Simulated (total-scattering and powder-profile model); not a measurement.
# AlFe: G(r) from the crystal structure

AlFe (space group Pm3̄m, No. 221), with a = 2.910 Å. G(r) = 4πr(ρ(r) − ρ₀) was simulated for X-rays from the atoms' positions and thermal motion, cut at Q = 25 Å⁻¹ as a measurement would be.

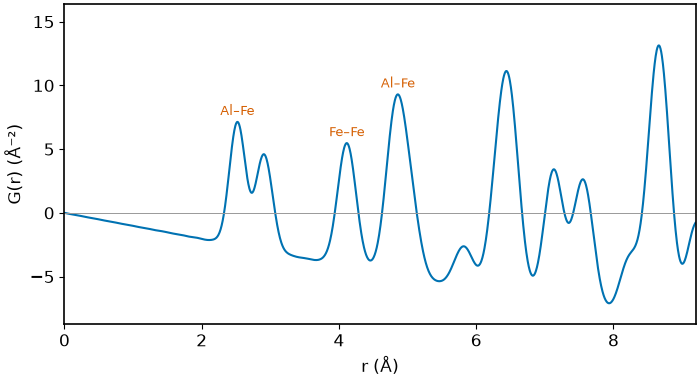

Al–Fe pairs make the first peak, at 2.52 Å. In the structure Al has eight Fe neighbours at 2.52 Å. Next come Al–Al pairs at 2.91 Å and Fe–Fe pairs at 2.91 Å. Below the first distance there are no pairs, so G(r) falls along −4πρ₀r, here with ρ₀ = 0.081 atoms/Å³. With X-rays a pair counts by the product of its electrons: Fe–Fe weighs 4.0 times as much as Al–Al.

| pair | distance (Å) | neighbours per first atom |
| --- | --- | --- |
| Al–Fe | 2.52 | 8 |
| Al–Al | 2.91 | 6 |
| Fe–Fe | 2.91 | 6 |
| Al–Al | 4.12 | 12 |
| Fe–Fe | 4.12 | 12 |
| Al–Fe | 4.83 | 24 |
| Al–Al | 5.04 | 8 |
